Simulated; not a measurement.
# MoS2: element swaps in one structure, part 2 of 3

Aim: put other elements on the sites of MoS2 (S → Te), relax each crystal within the symmetry of the start, and see how size, gap and stability follow.

DFT PBE+D3(BJ), scalar-relativistic, plane waves, PAW.

## (5) Coarse relaxation (Te2Mo)

Input file input.yaml:

```yaml
crystal:
  lattice:
    - [3.5226831226, 0.0, 0.0]
    - [-1.7613415613, 3.0507330736, 0.0]
    - [0.0, 0.0, 13.5278059552]
  atoms:
    - { symbol: Mo, position: [0.6666666667, 0.3333333333, 0.249782775] }
    - { symbol: Mo, position: [0.3333333333, 0.6666666667, 0.750217225] }
    - { symbol: Te, position: [0.3333333333, 0.6666666667, 0.3792579737] }
    - { symbol: Te, position: [0.6666666667, 0.3333333333, 0.8796916104] }
    - { symbol: Te, position: [0.3333333333, 0.6666666667, 0.1203083896] }
    - { symbol: Te, position: [0.6666666667, 0.3333333333, 0.6207420263] }
basis:
  ecutwfc: 420
kpoints:
  mp_grid: { grid: [6, 6, 2] }
hamiltonian:
  xc: pbe
  dispersion: d3bj
scf:
  occupations: { method: gaussian, width: 0.1 }
output:
  forces: true
  stress: true
  eigenvalues: true
relax:
  adjacent_minimum: "off"
  f_tol: 0.05
  max_steps: 60
  cell: { stress_tol: 0.5 }
```

Launch:

```console
$ dft run input.yaml --threads 1 --pin off --max-ram 2560MiB --backend cpu --events-out ev --progress --plain --runs-dir out
```

Standard output:

```text
Warning: RAYON_NUM_THREADS=1 ignored (pool sized by the plan → 1); use --threads N
Engine: dft, x86_64-unknown-linux-gnu
Pseudopotentials: kind: paw
Pseudopotential: Mo, paw, valence charge 14, recommended cutoff 420 eV (normal), Mo.paw
Pseudopotential: Te, paw, valence charge 16, recommended cutoff 420 eV (normal), Te.paw
Functional definition: PBE
  parameter kappa = 0.804
  parameter beta = 0.06672455060314922
  exchange = pbe_x(kappa = kappa, mu = beta*pi^2/3)
  correlation = pbe_c(beta = beta)
Crystal: 6 atoms, lattice volume = 145.380 Å³
Basis set: ecut = 420 eV, 2811 PW (Γ), exchange–correlation on 48×48×192 points (8 copies of the dense FFT grid, shifted against one another)
Bands: 56, of which v1, the nominal top of the filled ones, is band 46 counted from 1 (45 counted from 0)
Symmetry: 12 space group operations
Space group: P-3m1 (ITA 164), of the structure as read, at distance tolerance 5.3e-5 Å
k-points: 14 of 72
Non-local potential: Mo, projectors of the file, l = 0: 3, l = 1: 2, l = 2: 2, l = 3: 1
Non-local potential: Te, projectors of the file, l = 0: 2, l = 1: 2, l = 2: 2, l = 3: 2
PAW form: soft (Blöchl's): semilocal exchange-correlation on the pseudo side does not see the compensation charge
PAW one-centre angular grid: Mo, 590 points (default); XC on 64 Gauss nodes
PAW one-centre angular grid: Te, 590 points (default); XC on 64 Gauss nodes
Initial density: superposition of atomic densities (neutral atoms: chi_scale 0, normalization atom), corrected by the library's trained network
Initial wavefunctions: pseudopotential atomic-orbital guess
Functional: x = pbe(κ = 0.804, μ = 0.2195149727645171), c = pbe(β = 0.06672455060314922)
SCF iter   1: F=—  HF=-37836.529976 eV  |F-HF|=—  |Δ(HF+E_count)|=         —  Δρ=4.34e-3  dr2=1.64e-2  ethr=1.77e-3  ⟨swp⟩=7.4  Hψ=3053  notcnv=0
preconditioner: auto → Resta (q_TF=auto, 2.528 Å⁻¹)  ε∞=6.9  [insulator: Δε(μ)=0.649 eV  Ē_g=7.637 eV  σ=0.100 eV  W_gap=1.00  n_scr=52 (ndim 8)  ℏωp=18.5 eV  f_vac=0.017  D(μ)=0.00/eV (n_scr^D=0)  ε∞_Penn≈6.9]
SCF iter   2: F=—  HF=-37836.536893 eV  |F-HF|=—  |Δ(HF+E_count)|=   6.92e-3  Δρ=2.59e-3  dr2=3.76e-3  ethr=1.79e-5  ⟨swp⟩=2.0  Hψ=1152  notcnv=0
SCF iter   3: F=—  HF=-37836.539868 eV  |F-HF|=—  |Δ(HF+E_count)|=   2.98e-3  Δρ=1.22e-3  dr2=1.67e-3  ethr=4.09e-6  ⟨swp⟩=2.0  Hψ=937  notcnv=0
SCF iter   4: F=—  HF=-37836.540722 eV  |F-HF|=—  |Δ(HF+E_count)|=   8.53e-4  Δρ=1.27e-4  dr2=2.31e-5  ethr=1.82e-6  ⟨swp⟩=2.0  Hψ=938  notcnv=0
SCF iter   5: F=—  HF=-37836.540795 eV  |F-HF|=—  |Δ(HF+E_count)|=   7.36e-5  Δρ=5.31e-5  dr2=5.14e-6  ethr=2.51e-8  ⟨swp⟩=2.0  Hψ=996  notcnv=0
SCF iter   6: F=—  HF=-37836.540804 eV  |F-HF|=—  |Δ(HF+E_count)|=   9.09e-6  Δρ=1.39e-5  dr2=3.93e-7  ethr=5.59e-9  ⟨swp⟩=2.1  Hψ=990  notcnv=0
SCF iter   7: F=-37836.540805 eV  HF=-37836.540805 eV  |F-HF|=2.61e-8  |Δ(HF+E_count)|=   4.86e-7  Δρ=3.98e-6  dr2=7.10e-8  ethr=1.09e-10  ⟨swp⟩=10.5  Hψ=3219  notcnv=0
SCF 1 converged in 7 iterations: F = -37836.540805 eV  dr2 = 7.10e-8
relax step   1: F+E_penalty+E_count = -37836.54080469 eV  Δ(F+E_penalty+E_count) = +0.000e0 eV  max|allowed force component| = 8.479e-1 eV/Å  Δτ_max = 0.0000 Å  P = +2.854 GPa  Ω = 145.380 Å³  (7 SCF iters, dr2 threshold 1.00e-7 eV, accepted)
Crystal: 6 atoms, lattice volume = 142.061 Å³
Basis set: ecut = 420 eV, 2759 PW (Γ), exchange–correlation on 48×48×192 points (8 copies of the dense FFT grid, shifted against one another)
Initial density: handed on by an earlier stage of this run
Initial wavefunctions: those handed on with the density
iter 1 solved again at ethr=5.49e-4 eV; its pass at ethr=3.10e-3 eV (dr2=5.05e-1 eV) is discarded
SCF iter   1: F=—  HF=-37836.120224 eV  |F-HF|=—  |Δ(HF+E_count)|=         —  Δρ=1.41e-2  dr2=5.03e-1  ethr=5.49e-4  ⟨swp⟩=1.0  Hψ=4182  notcnv=0
preconditioner: auto → Resta (q_TF=auto, 2.538 Å⁻¹)  ε∞=7.5  [insulator: Δε(μ)=0.235 eV  Ē_g=7.314 eV  σ=0.100 eV  W_gap=0.90  n_scr=52 (ndim 8)  ℏωp=18.7 eV  f_vac=0.000  D(μ)=0.37/eV (n_scr^D=2)  ε∞_Penn≈7.5]
SCF iter   2: F=—  HF=-37836.075097 eV  |F-HF|=—  |Δ(HF+E_count)|=   4.51e-2  Δρ=7.85e-3  dr2=1.56e-1  ethr=5.47e-4  ⟨swp⟩=1.1  Hψ=792  notcnv=0
SCF iter   3: F=—  HF=-37836.057379 eV  |F-HF|=—  |Δ(HF+E_count)|=   1.77e-2  Δρ=8.21e-4  dr2=8.04e-4  ethr=1.70e-4  ⟨swp⟩=1.9  Hψ=862  notcnv=0
SCF iter   4: F=—  HF=-37836.057659 eV  |F-HF|=—  |Δ(HF+E_count)|=   2.80e-4  Δρ=2.19e-4  dr2=6.61e-5  ethr=8.74e-7  ⟨swp⟩=2.1  Hψ=1114  notcnv=0
SCF iter   5: F=—  HF=-37836.057665 eV  |F-HF|=—  |Δ(HF+E_count)|=   6.38e-6  Δρ=5.61e-5  dr2=4.82e-6  ethr=7.19e-8  ⟨swp⟩=2.1  Hψ=1306  notcnv=0
SCF iter   6: F=-37836.057666 eV  HF=-37836.057667 eV  |F-HF|=7.92e-8  |Δ(HF+E_count)|=   1.03e-6  Δρ=1.06e-5  dr2=2.51e-7  ethr=6.52e-10  ⟨swp⟩=7.6  Hψ=3273  notcnv=0
SCF 2 converged in 6 iterations: F = -37836.057666 eV  dr2 = 2.51e-7
relax step   2: F+E_penalty+E_count = -37836.05766645 eV  Δ(F+E_penalty+E_count) = +4.831e-1 eV  max|allowed force component| = 1.809e0 eV/Å  Δτ_max = 0.1946 Å  P = -5.720 GPa  Ω = 142.061 Å³  energy of the carried Pulay correction = +6.894e-4 eV  (6 SCF iters, dr2 threshold 6.00e-7 eV, rejected (line search))
Crystal: 6 atoms, lattice volume = 145.983 Å³
Basis set: ecut = 420 eV, 2835 PW (Γ), exchange–correlation on 48×48×192 points (8 copies of the dense FFT grid, shifted against one another)
iter 1 solved again at ethr=2.85e-4 eV; its pass at ethr=3.10e-3 eV (dr2=2.63e-1 eV) is discarded
SCF iter   1: F=—  HF=-37836.672238 eV  |F-HF|=—  |Δ(HF+E_count)|=         —  Δρ=1.04e-2  dr2=2.63e-1  ethr=2.85e-4  ⟨swp⟩=1.0  Hψ=4261  notcnv=0
preconditioner: auto → Resta (q_TF=auto, 2.526 Å⁻¹)  ε∞=7.1  [insulator: Δε(μ)=0.786 eV  Ē_g=7.453 eV  σ=0.100 eV  W_gap=1.00  n_scr=52 (ndim 8)  ℏωp=18.4 eV  f_vac=0.011  D(μ)=0.00/eV (n_scr^D=0)  ε∞_Penn≈7.1]
SCF iter   2: F=—  HF=-37836.643635 eV  |F-HF|=—  |Δ(HF+E_count)|=   2.86e-2  Δρ=5.39e-3  dr2=6.62e-2  ethr=2.85e-4  ⟨swp⟩=2.0  Hψ=1013  notcnv=0
SCF iter   3: F=—  HF=-37836.636787 eV  |F-HF|=—  |Δ(HF+E_count)|=   6.85e-3  Δρ=3.12e-3  dr2=1.17e-2  ethr=7.20e-5  ⟨swp⟩=2.0  Hψ=825  notcnv=0  defer=1
SCF iter   4: F=—  HF=-37836.634838 eV  |F-HF|=—  |Δ(HF+E_count)|=   1.95e-3  Δρ=6.93e-4  dr2=7.96e-4  ethr=1.27e-5  ⟨swp⟩=2.0  Hψ=926  notcnv=0  defer=1
SCF iter   5: F=—  HF=-37836.634738 eV  |F-HF|=—  |Δ(HF+E_count)|=   1.01e-4  Δρ=1.24e-4  dr2=4.65e-5  ethr=8.65e-7  ⟨swp⟩=2.0  Hψ=1001  notcnv=0  defer=1
SCF iter   6: F=—  HF=-37836.634759 eV  |F-HF|=—  |Δ(HF+E_count)|=   2.10e-5  Δρ=4.43e-5  dr2=1.40e-5  ethr=5.05e-8  ⟨swp⟩=2.0  Hψ=940  notcnv=0  defer=1
SCF iter   7: F=—  HF=-37836.634750 eV  |F-HF|=—  |Δ(HF+E_count)|=   9.17e-6  Δρ=1.41e-5  dr2=6.50e-7  ethr=1.52e-8  ⟨swp⟩=1.7  Hψ=825  notcnv=0  defer=1
SCF iter   8: F=—  HF=-37836.634751 eV  |F-HF|=—  |Δ(HF+E_count)|=   1.64e-6  Δρ=3.16e-6  dr2=1.84e-8  ethr=7.06e-10  ⟨swp⟩=2.0  Hψ=1002  notcnv=0  defer=1
SCF iter   9: F=-37836.634751 eV  HF=-37836.634751 eV  |F-HF|=6.98e-10  |Δ(HF+E_count)|=   9.06e-9  Δρ=7.24e-7  dr2=1.05e-9  ethr=6.52e-12  ⟨swp⟩=7.2  Hψ=2914  notcnv=0
SCF 3 converged in 9 iterations: F = -37836.634751 eV  dr2 = 1.05e-9
relax step   3: F+E_penalty+E_count = -37836.63475121 eV  Δ(F+E_penalty+E_count) = -9.395e-2 eV  max|allowed force component| = 1.386e-1 eV/Å  Δτ_max = 0.0598 Å  P = -0.795 GPa  Ω = 145.983 Å³  energy of the carried Pulay correction = -1.235e-4 eV  (9 SCF iters, accepted)
[... 11 lines left out ...]
relax step   4: F+E_penalty+E_count = -37836.62570700 eV  Δ(F+E_penalty+E_count) = +9.044e-3 eV  max|allowed force component| = 1.223e-1 eV/Å  Δτ_max = 0.0843 Å  P = +0.086 GPa  Ω = 144.427 Å³  energy of the carried Pulay correction = +1.964e-4 eV  (6 SCF iters, dr2 threshold 6.00e-7 eV, rejected (line search))
[... 12 lines left out ...]
relax step   5: F+E_penalty+E_count = -37836.63858354 eV  Δ(F+E_penalty+E_count) = -3.832e-3 eV  max|allowed force component| = 2.080e-3 eV/Å  Δτ_max = 0.0111 Å  P = +0.045 GPa  Ω = 144.856 Å³  energy of the carried Pulay correction = +1.078e-4 eV  (8 SCF iters, accepted)
Initial wavefunctions: pseudopotential atomic-orbital guess (no wavefunctions were taken with the density)
iter 1 solved again at ethr=1.38e-7 eV; its pass at ethr=3.10e-3 eV (dr2=1.27e-4 eV) is discarded
SCF iter   1: F=—  HF=-37836.638301 eV  |F-HF|=—  |Δ(HF+E_count)|=         —  Δρ=1.16e-4  dr2=4.72e-7  ethr=1.38e-7  ⟨swp⟩=4.0  Hψ=5145  notcnv=0
preconditioner: auto → Resta (q_TF=auto, 2.529 Å⁻¹)  ε∞=7.0  [insulator: Δε(μ)=0.713 eV  Ē_g=7.536 eV  σ=0.100 eV  W_gap=1.00  n_scr=52 (ndim 8)  ℏωp=18.5 eV  f_vac=0.010  D(μ)=0.00/eV (n_scr^D=0)  ε∞_Penn≈7.0]
SCF iter   2: F=—  HF=-37836.638444 eV  |F-HF|=—  |Δ(HF+E_count)|=   1.43e-4  Δρ=5.89e-5  dr2=1.20e-7  ethr=5.13e-10  ⟨swp⟩=2.2  Hψ=1413  notcnv=0
iter 3 did not close the SCF: its close was put off for the readings that it lacked (scf_convergence_deferred on its scf_iter line)
SCF iter   3: F=-37836.638488 eV  HF=-37836.638488 eV  |F-HF|=4.41e-9  |Δ(HF+E_count)|=   4.31e-5  Δρ=8.46e-7  dr2=4.33e-10  ethr=1.31e-10  ⟨swp⟩=2.0  Hψ=1000  notcnv=0
iter 4 did not close the SCF: its close was put off for the readings that it lacked (scf_convergence_deferred on its scf_iter line)
SCF iter   4: F=-37836.638488 eV  HF=-37836.638488 eV  |F-HF|=8.73e-11  |Δ(HF+E_count)|=   4.57e-9  Δρ=2.01e-7  dr2=7.40e-11  ethr=1.00e-12  ⟨swp⟩=2.1  Hψ=1106  notcnv=0
iter 5 did not close the SCF: its close was put off for the readings that it lacked (scf_convergence_deferred on its scf_iter line)
SCF iter   5: F=-37836.638488 eV  HF=-37836.638488 eV  |F-HF|=0.00e0  |Δ(HF+E_count)|=  1.02e-10  Δρ=6.27e-8  dr2=9.90e-12  ethr=1.00e-12  ⟨swp⟩=1.1  Hψ=785  notcnv=0
iter 6 did not close the SCF: its close was put off for the readings that it lacked (scf_convergence_deferred on its scf_iter line)
SCF iter   6: F=-37836.638488 eV  HF=-37836.638488 eV  |F-HF|=7.28e-12  |Δ(HF+E_count)|=  1.46e-11  Δρ=1.88e-8  dr2=6.57e-13  ethr=1.00e-12  ⟨swp⟩=1.0  Hψ=784  notcnv=0
SCF iter   7: F=-37836.638488 eV  HF=-37836.638488 eV  |F-HF|=0.00e0  |Δ(HF+E_count)|=  1.46e-11  Δρ=3.94e-9  dr2=3.99e-14  ethr=1.00e-12  ⟨swp⟩=1.7  Hψ=1732  notcnv=0
SCF 6 converged in 7 iterations: F = -37836.638488 eV  dr2 = 3.99e-14
relax step   6: F+E_penalty+E_count = -37836.63848751 eV  Δ(F+E_penalty+E_count) = +9.603e-5 eV  max|allowed force component| = 2.086e-3 eV/Å  Δτ_max = 0.0000 Å  P = +0.045 GPa  Ω = 144.856 Å³  stress off target by 7.87e-2 GPa  SCF on the basis re-selected at this cell (its energy is not comparable with the rows above)  (7 SCF iters)
basis re-selected at this cell: Δ(F+E_penalty+E_count) = +9.603e-5 eV, ΔP = -0.000 GPa vs the last step (what re-selecting the basis moved, of the pressure what is left beyond the Pulay correction that the steps carried, after the strain that the cell walked since its last selection, with what the two solves' SCF thresholds leave and, on support functions, any second-order correction that the steps lacked; it is no measure of the basis error at this ecutwfc). This SCF's stress stands 7.87e-2 GPa from its target on what of the cell is left free (relax.cell.stress_tol is 5.00e-1 GPa) and its largest allowed force component is 2.09e-3 eV/Å (relax.f_tol is 5.00e-2 eV/Å): within both
SCF converged after 7 iterations
Free energy (F): -37836.638488 eV
Harris-Foulkes:  -37836.638488 eV  (|F-HF|=0.00e0)
Internal energy: -37836.638487 eV  (E = F + TS)
E sigma→0 (E₀):  -37836.638488 eV
Entropy (-TS):   -0.000000 eV (-0.000 meV/atom)
Fermi energy:    13.463427 eV
--- Per-component energies (eV) ---
  E_band       = -1091.163138
  E_kinetic    = 1610.924435
  E_local      = -6925.137225  (includes V_loc(G=0)·N_el)
  E_nonlocal   = -952.609450
  E_hartree    = 3932.160030
  E_xc         = -866.767996
  E_vxc        = -878.321616  (∫ρ·V_xc dr)
  E_paw        = -25053.936998  (= ΣΔE_a)
  E_vpaw       = -1810.338753  (= ΣTr[D̂ρ^β])
  E_aug_tail   = -0.000584  (compensation charges beyond the density's cutoff)
  E_ewald      = -9577.941431
  E_disp       = -3.329268  (pairwise vdW)
  E_smearing   = -0.000000  (= −TS)
  E_closure    = 0.000000  (closes the sum)
  Σ components = -37836.638488   (vs F -37836.638488, Δ=0.00e0)
--- Forces (eV/Å), atoms counted from 1 ---
  atom   1  Mo    -0.00000000     0.00000000    -0.00208639
  atom   2  Mo     0.00000000    -0.00000000     0.00208639
  atom   3  Te     0.00000000    -0.00000000    -0.00176286
  atom   4  Te    -0.00000000     0.00000000     0.00041034
  atom   5  Te     0.00000000    -0.00000000    -0.00041034
  atom   6  Te    -0.00000000     0.00000000     0.00176286
  max |Σ_I F_I| component: 3.47e-18 eV/Å
--- Stress (GPa, compression-positive) ---
        0.078668       0.000000       0.000000
        0.000000       0.078668       0.000000
        0.000000       0.000000      -0.022945
  P = ⅓ Tr σ = 0.0448 GPa (0.448 kbar)
--- Band table (eV; the first three rows and the last of 14) ---
  k-point 0: bands = ["-47.7279", "-47.7279", "-23.6609", "-23.6609", "-23.6602", "-23.6602", "-23.6500", "-23.6500", "-23.6496", "-23.6496", "-23.5978", "-23.5978", "-23.5950", "-23.5950", "-23.5875", "-23.5875", "-23.5849", "-23.5849", "-23.5783", "-23.5763", "-23.5701", "-23.5681", "-21.9050", "-21.9050", "-21.7363", "-21.7363", "-21.7363", "-21.7363", "-0.1086", "0.3412", "0.6851", "1.3686", "6.9936", "8.5686", "9.7267", "11.2997", "11.2997", "11.3215", "11.3215", "11.9294", "12.0669", "12.0669", "12.1161", "12.1161", "12.9442", "13.1186", "15.9919", "15.9919", "16.1768", "16.1768", "16.1829", "16.1829", "16.5297", "16.5297", "18.9667", "19.3912"]
  k-point 1: bands = ["-47.7279", "-47.7279", "-23.6606", "-23.6606", "-23.6606", "-23.6606", "-23.6498", "-23.6498", "-23.6498", "-23.6498", "-23.5966", "-23.5966", "-23.5965", "-23.5965", "-23.5861", "-23.5861", "-23.5860", "-23.5860", "-23.5775", "-23.5774", "-23.5690", "-23.5689", "-21.9050", "-21.9050", "-21.7363", "-21.7363", "-21.7363", "-21.7363", "0.0423", "0.0454", "1.0923", "1.0953", "7.5681", "7.5734", "10.9734", "10.9769", "11.3102", "11.3102", "11.3104", "11.3104", "12.0916", "12.0916", "12.0919", "12.0919", "13.0695", "13.0765", "16.0310", "16.0310", "16.0326", "16.0326", "16.4073", "16.4073", "16.4086", "16.4086", "19.2617", "19.2622"]
  k-point 2: bands = ["-47.7254", "-47.7254", "-23.6585", "-23.6578", "-23.6546", "-23.6545", "-23.6540", "-23.6539", "-23.6443", "-23.6439", "-23.6000", "-23.5989", "-23.5970", "-23.5969", "-23.5946", "-23.5921", "-23.5882", "-23.5853", "-23.5753", "-23.5742", "-23.5667", "-23.5650", "-21.8870", "-21.8870", "-21.7736", "-21.7736", "-21.7433", "-21.7433", "0.2878", "0.7282", "0.9873", "1.6220", "7.4235", "8.9589", "9.5577", "10.4390", "10.5470", "11.0195", "11.5921", "11.5964", "11.6532", "11.6752", "11.8612", "12.0154", "12.6194", "12.8473", "14.9010", "15.1753", "15.1870", "15.4193", "15.4823", "15.8712", "16.1043", "16.5460", "19.5931", "20.2597"]
  k-point 13: bands = ["-47.7165", "-47.7165", "-23.6653", "-23.6653", "-23.6426", "-23.6426", "-23.6370", "-23.6370", "-23.6364", "-23.6364", "-23.6160", "-23.6159", "-23.6048", "-23.6048", "-23.5924", "-23.5924", "-23.5922", "-23.5922", "-23.5693", "-23.5693", "-23.5553", "-23.5553", "-21.8564", "-21.8564", "-21.8250", "-21.8250", "-21.8143", "-21.8143", "2.5633", "2.5633", "2.7306", "2.7306", "8.2071", "8.2093", "8.3350", "8.3350", "9.0089", "9.0107", "9.2740", "9.2740", "10.4065", "10.4065", "11.0109", "11.0109", "12.8473", "12.8486", "14.1279", "14.1279", "14.6239", "14.6277", "15.4805", "15.4805", "16.6898", "16.6898", "18.1100", "18.1128"]
--- Relaxed structure (5 steps of the walk, 3 accepted, 1 SCFs on fresh bases) ---
  F+E_penalty+E_count = -37836.63848751 eV   max|allowed force component| = 2.086e-3 eV/Å   (the final SCF, on the basis selected at the relaxed cell)
  cell:  # Å, volume = 144.8559 Å³
    - [3.4953548766144253, 0.0, 1.931814603918874e-18]
    - [-1.7476774383072127, 3.027066118389915, -9.659073019594374e-19]
    - [7.418553470168607e-18, -8.258126837095227e-35, 13.690620026179902]
  atoms:
    - { symbol: Mo, position: [0.6666666666666665, 0.3333333333333332, 0.25011822718594734] }
    - { symbol: Mo, position: [0.3333333333333332, 0.6666666666666664, 0.7498817728140525] }
    - { symbol: Te, position: [0.3333333333333332, 0.6666666666666664, 0.38287927762972607] }
    - { symbol: Te, position: [0.6666666666666665, 0.3333333333333332, 0.8826504426483381] }
    - { symbol: Te, position: [0.3333333333333332, 0.6666666666666664, 0.11734955735166175] }
    - { symbol: Te, position: [0.6666666666666665, 0.3333333333333332, 0.6171207223702736] }
```

It took 35 s on 1 thread of Intel Xeon 6975P-C (Granite Rapids), shared host; peak memory 0.48 GiB.

The steps of the relaxation:

```csv
step,E - E(step 1) (eV/cell),largest force component (eV/Å),pressure (GPa),volume (Å³)
1,0.0000,0.8479,2.85,145.38
2,0.4831,1.8092,-5.72,142.06
3,-0.0939,0.1386,-0.79,145.98
4,-0.0849,0.1223,0.09,144.43
5,-0.0978,0.0021,0.05,144.86
6,-0.0977,0.0021,0.04,144.86
```

Step 1 is the start. Step 6 repeats the geometry before it on a plane-wave basis chosen anew for that cell, so its energy need not be comparable with the rows above. Steps 2, 4 were tried and not accepted.

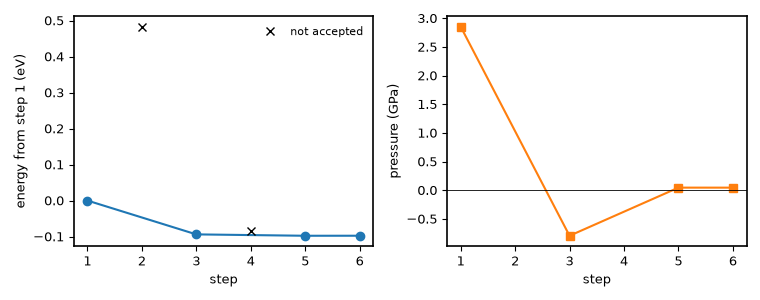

Energy and pressure along the relaxation.

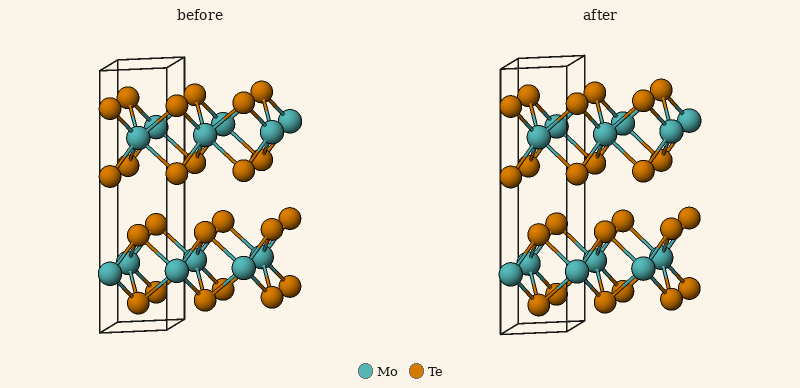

Before and after, at one scale.

|  | before | after | change |
| --- | --- | --- | --- |
| a (Å) | 3.523 | 3.495 | -0.8 % |
| b (Å) | 3.523 | 3.495 | -0.8 % |
| c (Å) | 13.528 | 13.691 | +1.2 % |
| volume (Å³/atom) | 24.23 | 24.14 | -0.4 % |
| shortest distance (Å) | 2.684 | 2.716 | +1.2 % |
| space group (0.01 Å) | P-3m1 | P6_3/mmc | changed |

Forces and stress were held to the start's 12 operations: a distortion of lower symmetry was not tested.

(Continued in part 3 of 3.)
